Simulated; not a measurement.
# Rb_Al in AlN (F-43m), charge −2, part 2 of 2

How does the lattice of AlN (F-43m) respond to Rb_Al at charge −2, and which states lie at the filling edge? The model is a cell of 54 host atoms with 1 Al taken out and 1 Rb put in.

Plane-wave PAW DFT, r2SCAN; relaxation and single points of a defect supercell at fixed charge in a uniform background.

So far: The starting structure; Relaxation, r2SCAN.

## (2) Relaxation, r2SCAN (continued)

Level of this step: plane-wave PAW DFT, r2SCAN; relaxation of all atoms of a defect supercell at fixed charge in a uniform background; PAW set soft_1.

Relaxation path:

| step | energy less that of the first step (eV) | largest force component (eV/Å) |
| --- | --- | --- |
| 1 | 0.0000 | 7.4818 |
| 2 | -6.9608 | 3.7344 |
| 3 | -9.7659 | 0.5970 |
| 4 | -9.7304 | 0.9904 |
| 5 | -9.9203 | 0.1851 |
| 6 | -9.9300 | 0.0935 |
| 7 | -9.9301 | 0.1285 |
| 8 | -9.9321 | 0.0145 |
| 9 | -9.9321 | 0.0134 |

Relaxation step 4 was tried and not accepted.

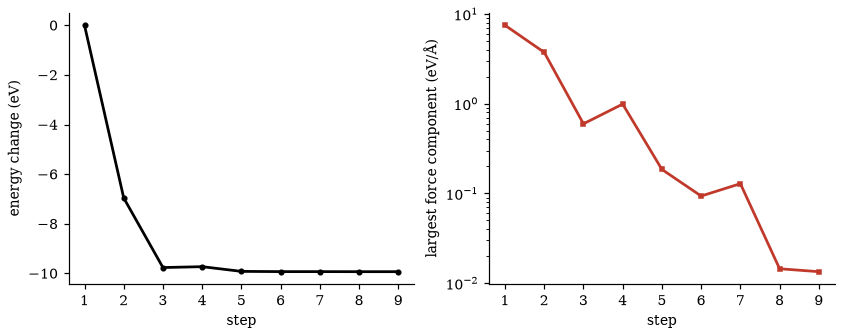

Energy and largest force along the relaxation.

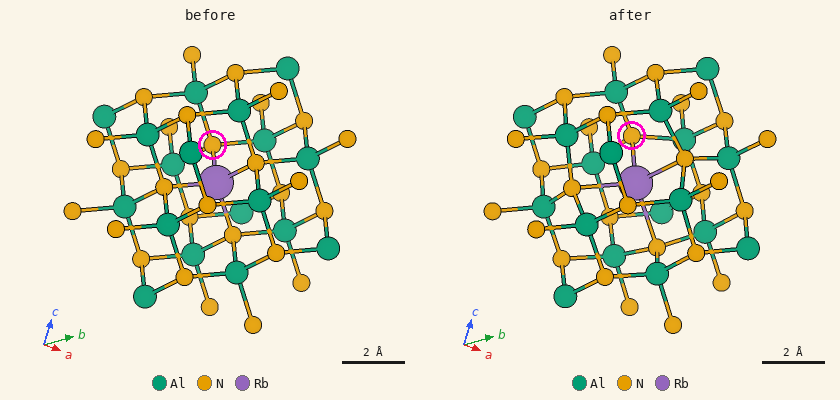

Before and after: the atoms that start within 5 Å of the centre. N18, which moves most, is ringed if it is among them.

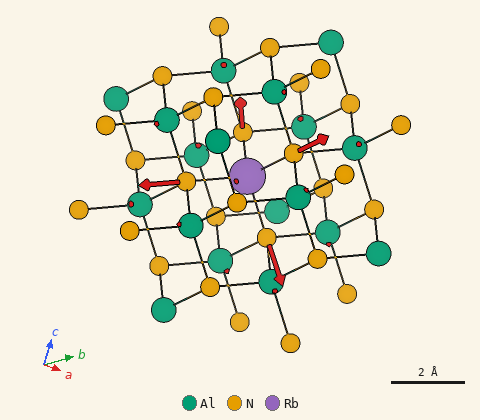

Displacements in the relaxation from the typed sites near the centre, exaggerated; the longest in the cell stands for 0.45 Å.

The atoms that moved most (Å, from the sites as typed, ahead of the random displacement):

| atom | dx | dy | dz | length |
| --- | --- | --- | --- | --- |
| N18 | 0.266 | -0.257 | -0.257 | 0.450 |
| N34 | -0.256 | -0.255 | 0.266 | 0.448 |
| N30 | -0.256 | 0.266 | -0.255 | 0.448 |
| N36 | 0.246 | 0.246 | 0.246 | 0.426 |
| Al17 | 0.042 | -0.023 | -0.023 | 0.053 |
| Al33 | -0.023 | -0.022 | 0.042 | 0.053 |
| Al29 | -0.022 | 0.042 | -0.022 | 0.052 |
| Al5 | 0.023 | -0.021 | -0.036 | 0.047 |

The largest force component ends at 0.0134 eV/Å, within the tolerance of 0.02 eV/Å. The energy fell by 9.93 eV, counted from the randomly displaced start.

Neighbours of Rb35 at the end:

| atom | distance (Å) |
| --- | --- |
| N30 | 2.328 |
| N34 | 2.328 |
| N18 | 2.328 |
| N36 | 2.358 |
| Al17 | 3.090 |
| Al29 | 3.090 |
| Al33 | 3.090 |
| Al13 | 3.120 |
| Al5 | 3.120 |
| Al25 | 3.120 |
| Al21 | 3.121 |
| Al47 | 3.121 |
| Al51 | 3.122 |
| Al31 | 3.143 |
| Al23 | 3.143 |
| Al53 | 3.144 |

## (3) Single point on the relaxed structure

The relaxed structure is kept and the sampling changed to a 2×2×2 shifted mesh. This run also reports how far each state near the gap is spread.

The sampling is now a 2×2×2 shifted mesh.

The input, qm2.point/input.yaml:

```yaml
crystal:
  checkpoint: "../qm2.relax.run"
  host: checkpoint
total_charge: -2
basis:
  ecutwfc: 500
  xc_grid: 2
hamiltonian:
  xc: r2scan
  pseudopotentials: { kind: paw, paw: { folder: soft_1 } }
kpoints:
  mp_grid: { grid: [2, 2, 2], shift: [0.5, 0.5, 0.5] }
scf:
  occupations: { method: fermi_dirac, width: 0.01 }
  max_iter: 80
output:
  forces: true
  eigenvalues: true
  charged_corrections:
    epsilon: 4.64
    static_epsilon: 8.51
    defect_position: [0.333333, 0.666667, 0.666667]
  eigenstates: { localisation: true }
  populations: true
  band_densities: [{ bands: [v1, v1] }, { bands: [c1, c1] }]
  write_density: true
  write_potential: true
  volumetric_format: npy
  elf: true
checkpoint:
  read: "../qm2.relax.run"
  write: "../qm2.point.run"
  compress: false
  write_wavefunctions: false
  write_every: 100000
```

Launch:

```
> dft run input.yaml --threads 4 --pin off --max-ram 7536MiB --backend cpu --events-out ev --progress --plain --runs-dir out
```

Numbers of over 12 decimals in the logs are rounded to 6 here.

The log of the run:

```text
[...]
crystal.checkpoint: the structure is that of <dir>, a `relax` run, at its step 9: its result, under r2scan at a charge of -2 e; 54 atoms read, 0 with a starting moment; crystal.structure_sha256 for this input is
[...]
Crystal: 54 atoms, lattice volume = 563.102 Å³
Basis set: ecut = 500 eV, 14331 PW (Γ), exchange–correlation on 144×144×144 points (8 copies of the dense FFT grid, shifted against one another)
Bands: 166, of which v1, the nominal top of the filled ones, is band 112 counted from 1 (111 counted from 0)
Symmetry: 1 space group operations
[...]
k-points: 4 of 8 (time reversal used)
[...]
SCF iter   7: F=-27776.050724 eV  HF=-27776.050724 eV  |F-HF|=8.43e-9  |Δ(HF+E_count)|=   7.44e-9  Δρ=1.75e-6  dr2=1.62e-8  dr2_τ=2.58e-9  ethr=4.46e-11  ⟨swp⟩=13.8  Hψ=4564  notcnv=0
SCF 1 converged in 7 iterations: F = -27776.050724 eV  dr2 = 1.62e-8
[...]
SCF converged after 7 iterations
Free energy (F): -27776.050724 eV
[...]
Internal energy: -27776.050724 eV  (E = F + TS)
E sigma→0 (E₀):  -27776.050724 eV
Fermi energy:    10.222897 eV
[...]
--- Forces (eV/Å), atoms counted from 1 ---
  atom   1  Al     0.03085395     0.04762814     0.05025959
  atom   2  N     -0.03995782    -0.03929247    -0.04017396
  [... 15 atoms left out ...]
  atom  18  N     -0.09961081    -0.04463523    -0.04132382
  [... 2 atoms left out ...]
  atom  21  Al     0.00692818     0.00881942     0.03691034
  [... 1 atom left out ...]
  atom  23  Al     0.04358231     0.00012375     0.04554307
  [... 6 atoms left out ...]
  atom  30  N     -0.04905548    -0.09519266    -0.05248426
  atom  31  Al     0.04479314     0.04405587     0.00127419
  [... 2 atoms left out ...]
  atom  34  N     -0.04479433    -0.04825041    -0.09736163
  atom  35  Rb     0.19631796     0.18561857     0.19409148
  atom  36  N     -0.15664974    -0.16127939    -0.16279506
  [... 14 atoms left out ...]
  atom  51  Al     0.00555105     0.00605565     0.03894099
  [... 1 atom left out ...]
  atom  53  Al    -0.00172434     0.04678107     0.04697843
  [... 1 atom left out ...]
  max |Σ_I F_I| component: 2.69e-3 eV/Å
--- Charged-cell corrections in eV (Makov–Payne, q = -2.000 e, ε = 4.640 of the electrons, 8.510 with the ions) ---
[...]
E_corr1          = +2.170906  (monopole, q²α_M/2εL)
  F Makov-Payne    = n/a  (the rows are of the electrons' constant alone; dft place-levels tells what screens the charge)
[...]
--- Band table (eV) ---
[...]
[... further k-points left out ...]
--- Löwdin populations: 54 sites ---
  site symbol       q [e]
     0     Al      1.9100
     1      N      6.0564
  [... 15 atoms left out ...]
    17      N      6.1947
  [... 2 atoms left out ...]
    20     Al      1.9324
  [... 1 atom left out ...]
    22     Al      1.9311
  [... 6 atoms left out ...]
    29      N      6.1948
    30     Al      1.9311
  [... 2 atoms left out ...]
    33      N      6.1947
    34     Rb      7.9156
    35      N      6.1901
  [... 14 atoms left out ...]
    50     Al      1.9323
  [... 1 atom left out ...]
    52     Al      1.9310
  [... 1 atom left out ...]
  spilling = 0.008813 (of n_electrons = 224.000000)
--- Band densities, each state counted as filled ---
  window                                       electrons  max residual (eV)  cut levels
  bands: [v1, v1]                               2.000000             1.3e-9           0
  bands: [c1, c1]                               2.000000             1.7e-4           0
```

Run time: 37 s. Hardware: 4 threads of Arm Neoverse V2, shared host; peak memory 2.5 GiB.

Under r2SCAN at a 2×2×2 shifted mesh the largest force component on this structure is 0.20 eV/Å, so it isn't at rest in these settings.

From eigenstates.tsv, first k-point; energies on the run's zero. The participation number counts the atoms that a state is spread over, of 54; bands count from 0.

| spin | band | energy (eV) | occupation | participation | largest share on | share |
| --- | --- | --- | --- | --- | --- | --- |
| both | 106 | 6.941 | 2.00 | 17.8 | N36 | 0.14 |
| both | 107 | 6.942 | 2.00 | 17.7 | N36 | 0.14 |
| both | 108 | 7.568 | 2.00 | 7.5 | N30 | 0.19 |
| both | 109 | 8.682 | 2.00 | 3.4 | N36 | 0.52 |
| both | 110 | 8.919 | 2.00 | 4.5 | N34 | 0.35 |
| both | 111 | 8.922 | 2.00 | 4.5 | N18 | 0.42 |
| both | 112 | 11.933 | 0.00 | 47.3 | Al9 | 0.04 |
| both | 113 | 12.132 | 0.00 | 46.0 | Al27 | 0.04 |
| both | 114 | 12.133 | 0.00 | 46.0 | Al11 | 0.04 |
| both | 115 | 12.218 | 0.00 | 51.1 | N44 | 0.03 |
| both | 116 | 12.783 | 0.00 | 43.5 | Al19 | 0.03 |

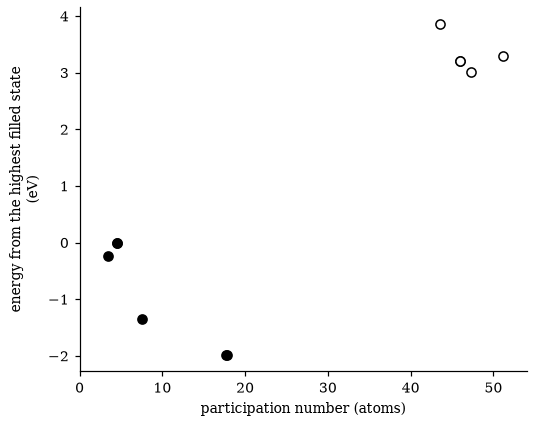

States next to the filling edge at the first k-point: energy against spread. Filled marks are occupied, open marks empty.

Under r2SCAN at the first k-point of a 2×2×2 shifted mesh, the highest filled state is spread over 5 of 54 atoms, and the lowest empty one, 3.01 eV above it, is spread over 47 of 54 atoms.

Valence electrons by atom (Löwdin), nearest atoms first, with the excess over far atoms of the same element, which can also hold differences between inequivalent host sites (the log counts sites from 0):

| atom | distance from the centre (Å) | electrons | excess |
| --- | --- | --- | --- |
| Rb35 | 0.04 | 7.916 | - |
| N36 | 2.32 | 6.190 | 0.122 |
| N34 | 2.34 | 6.195 | 0.127 |
| N30 | 2.34 | 6.195 | 0.127 |
| N18 | 2.34 | 6.195 | 0.127 |
| Al23 | 3.11 | 1.931 | 0.027 |
| Al53 | 3.11 | 1.931 | 0.027 |
| Al31 | 3.11 | 1.931 | 0.027 |

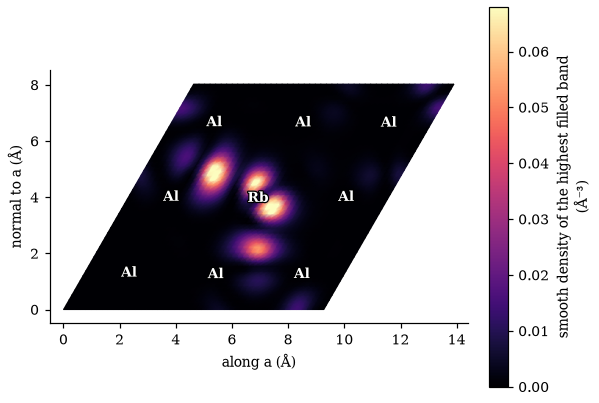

Smooth density of the highest filled band in the ac plane at fractional y = 0.667, through the centre, with atoms of Al and Rb within 0.45 Å of it.

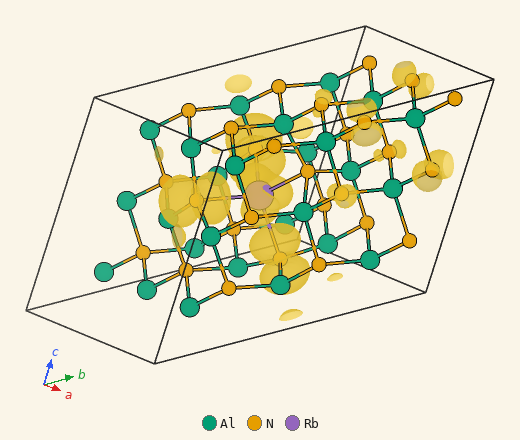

Surface of smooth density of the highest filled band = 0.023 Å⁻³, which holds about 70 % of the integral of its size.

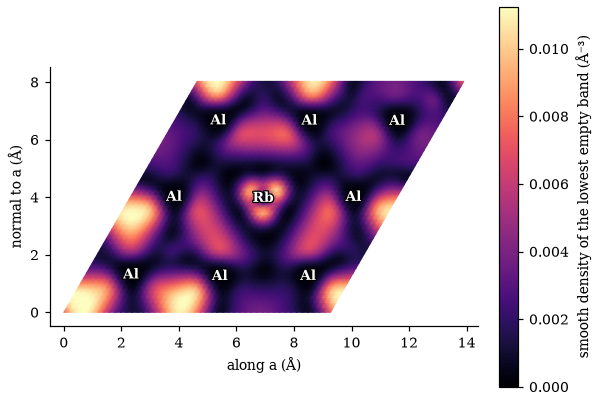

Smooth density of the lowest empty band in the ac plane at fractional y = 0.667, through the centre, with atoms of Al and Rb within 0.45 Å of it.

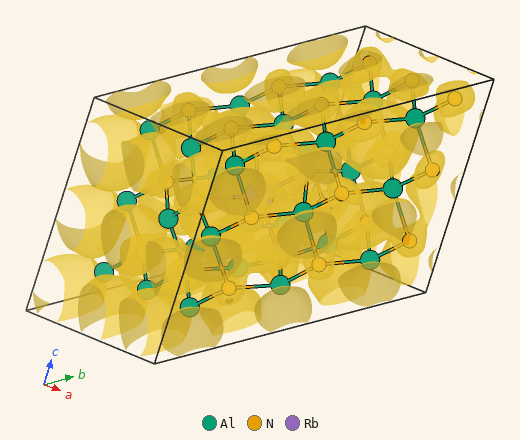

Surface of smooth density of the lowest empty band = 0.0036 Å⁻³, which holds about 70 % of the integral of its size.

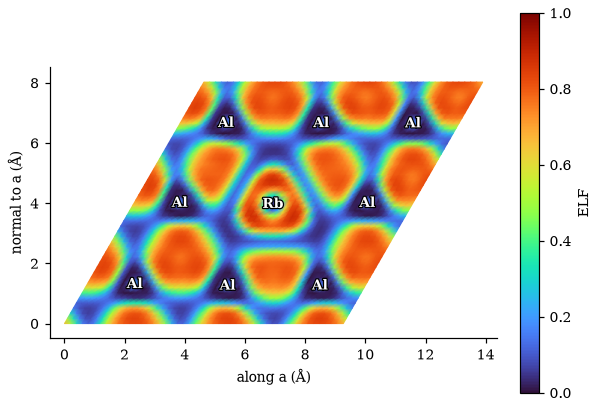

ELF in the ac plane at fractional y = 0.667, through the centre, with atoms of Al and Rb within 0.45 Å of it. It is the smooth field of the valence electrons, not physical close to the nuclei.

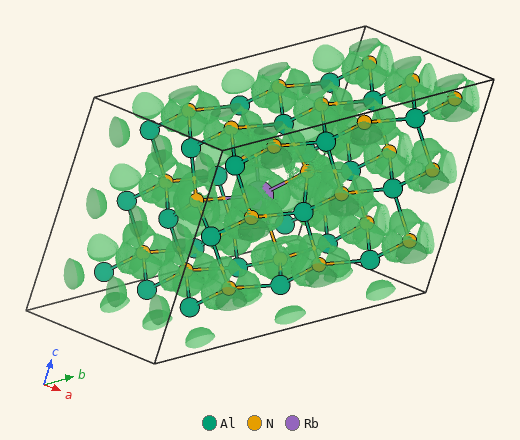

Surface of ELF = 0.82.

From the caveats of place-levels on the r2SCAN run of this state at a 2×2×2 shifted mesh, each cut to its opening words:

- charge −2: it parts from the run that its charge is read beside by 2 carriers, of which the mean alone is read, by its potential at epsilon 4.64, taken for that of held [...]
- charge −2: its alignment with the host at atomic sites is doubtful: the mean over the far sites moves by +0.6061 eV from their farther parts to their nearer, more than [...]

## (4) What came out

```
charge                                                                 : −2
total moment                                                           : none, the run has no spin polarisation
energy gained in the first finished relaxation of this state as set up : 9.93 eV, from the randomly displaced start
largest displacement from the ideal sites                              : 0.45 Å
neighbours of Rb35                                                     : N 2.33, N 2.33, N 2.33, N 2.36, Al 3.09, Al 3.09, Al 3.09, Al 3.12, Al 3.12, Al 3.12, Al 3.12, Al 3.12, Al 3.12, Al 3.14 Å
correction by place-levels, image charge and alignment (r2SCAN)        : 0.48 eV
move of Rb35 off its site                                              : 0.04 Å
highest filled state at the first k-point                              : spread over 5 of 54 atoms
lowest empty state at the first k-point                                : 3.01 eV above it, spread over 47 of 54 atoms
```

At charge −2 the cell relaxes by 9.93 eV from its start (a figure that depends in part on that start) in its first finished relaxation; after the last one (r2SCAN) atoms stand up to 0.45 Å from the ideal sites; at the first k-point the highest filled state is spread over 5 of 54 atoms and the lowest empty one lies 3.01 eV above it. place-levels (r2SCAN) holds charge −2 at 0 μB, and puts (−1/−2) at 2.96 eV above the valence top, with a gap of 3.92 eV. The energy fell by 9.932 eV from the randomly displaced start; against the sites as typed, N18 ends farthest off, by 0.45 Å. Against a neutral run at the same places, place-levels reads the difference in charge as narrow (1.19 Å where it is widest against the cell, wide from 1.31 Å); the carrier so read can be that of either run. What this leaves open: r2SCAN makes the gap too small and tends to spread out bound carriers; force components of up to 0.20 eV/Å remain in a run at the final settings.

[Logs are printed without paths, hosts, clocks, repeated set-up lines and the standing remarks that a program may print on its own settings, such as how far it seeks lower states.]

[Hosts, paths, dates, database ids (printed as entryN), source tags and the programs' standing remarks are cut or masked in the printed files.]

[A defect's name tells the site on which it was built; relaxed atoms can leave that site.]

[For some hosts the program warned that the k-mesh of the response run may be too coarse for force constants and the static dielectric constant; such warnings are not shown here.]
